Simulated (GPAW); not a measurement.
Computed S K edges (GPAW, LDA, excited-electron core hole (neutral cell), supercells with 5.3 to 6.6 Å between holes, Gaussian full width 0.9 eV up to 4 eV, rising linearly to 3.5 eV at 25 eV, without spin-orbit coupling) of these absorbers are given in random order:
A. In2Co3S2 (R-3m): 3 Co at 2.17 Å (pyramidal, site symmetry 3m)
B. Cu2GeS3 (Cc): 1 Cu at 2.30 Å, 1 Cu at 2.31 Å, 1 Ge at 2.32 Å and 1 Ge at 2.35 Å (tetrahedral, site symmetry 1)
C. TaS2 (R-3m): 3 Ta at 2.45 Å (pyramidal, site symmetry 3m)

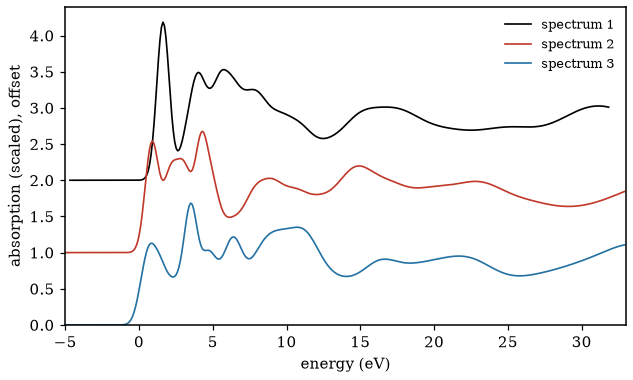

Energy from 2456.7 eV of photon energy (total-energy differences, less 16.8 eV, the free-atom term for the hole's spin; none where the hole was spin-polarised); mean of 1 over the first 20 eV. In the free atom LDA prices this hole about 9 eV below PBE, which is itself good to a few eV.

The database entry behind the starting cell has ideal inner coordinates that were not refined, so it need not match the best structure at ambient conditions.

Which spectrum belongs to which crystal?

Spectrum 1 is B (rising edge 2457.7 eV, maxima 0.3 eV (2.18) and 4.4 eV (1.53) above its zero). Spectrum 2 is A (rising edge 2457.0 eV, maxima 0.5 eV (1.54) and 3.9 eV (1.68) above its zero). Spectrum 3 is C (rising edge 2456.9 eV, maxima 0.9 eV (1.13), 3.5 eV (1.68) and 10.7 eV (1.35) above its zero). After the best relative shift (up to 4 eV allowed) the most alike pair, TaS2 (R-3m) and In2Co3S2 (R-3m), differs by 31 % r.m.s., the least alike, TaS2 (R-3m) and Cu2GeS3 (Cc), by 33 %. Between 0 and 20 eV on the axis shown, these two part most near 1.6 eV, where Cu2GeS3 (Cc) is higher by 1.3. The rising edges span 0.8 eV, lowest for TaS2 (R-3m).

The hole lies in one spin channel, while the script sums the empty states of both and takes the lower zero; where the two channels are split, this blurs and shifts the curve. The starting moments shrank to 0.00 μB or less, so this is hardly a magnetic state. Lifetime broadening is put in by hand, and intensities beyond about 20 eV depend on it. Meshes are coarse enough for small ripples in In2Co3S2 (R-3m) and Cu2GeS3 (Cc). An odd electron count makes a spin-paired run metallic (right for a metal, not for a magnetic or distorted insulator) in TaS2 (R-3m). Some cells keep the holes under 6.5 Å apart, so shapes are probably not fully converged. Cu2GeS3 (Cc) has several inequivalent sites of the absorber; only the listed one is shown, while a measurement adds them all. The structures are entries of the Crystallography Open Database and the Materials Project (computed), used as given.

Wall times in the study that this comes from, which may hold more runs than are used here (GPAW), on shared hosts:

| run | level | formula | atoms | k-mesh | cutoff | spectrum's k-mesh | empty bands | core hole | hardware | runs | wall time |
| --- | --- | --- | --- | --- | --- | --- | --- | --- | --- | --- | --- |
| SCF | LDA | TaS2 | 3 | 9×9×9 | 430 eV | – | – | – | 4 MPI ranks of Arm Neoverse V2 | 1 | 39 s |
| SCF | LDA | TaS2 | 12 | 5×5×5 | 430 eV | – | – | – | 4 MPI ranks of Arm Neoverse V2 | 1 | 92 s |
| core-level spectrum | LDA | TaS2 | 12 | 5×5×5 | 430 eV | 6×6×6 | 161 | XCH | 4 MPI ranks of Arm Neoverse V2 | 1 | 11 min |
| SCF | LDA | TaS2 | 12 | 5×5×5 | 600 eV | – | – | – | 4 MPI ranks of Arm Neoverse V2 | 1 | 2.6 min |
| SCF | LDA | Cu2GeS3 | 12 | 3×3×3 | 430 eV | – | – | – | 4 MPI ranks of Arm Neoverse V2 | 2 | 22 to 24 s each |
| core-level spectrum | LDA | Cu2GeS3 | 12 | 3×3×3 | 430 eV | 4×4×4 | 133 | XCH | 4 MPI ranks of Arm Neoverse V2 | 1 | 3 min |
| SCF | LDA, spin-polarised | In2Co3S2 | 7 | 4×4×4 | 430 eV | – | – | – | 2 MPI ranks of Arm Neoverse V2 | 2 | 63 to 89 s each |
| core-level spectrum | LDA, spin-polarised | In2Co3S2 | 7 | 4×4×4 | 430 eV | 5×5×5 | 84 | XCH | 2 MPI ranks of Arm Neoverse V2 | 1 | 8.8 min |

[Hosts, paths, dates, database ids (printed as entryN), source tags and the programs' standing remarks are cut or masked in the printed files.]
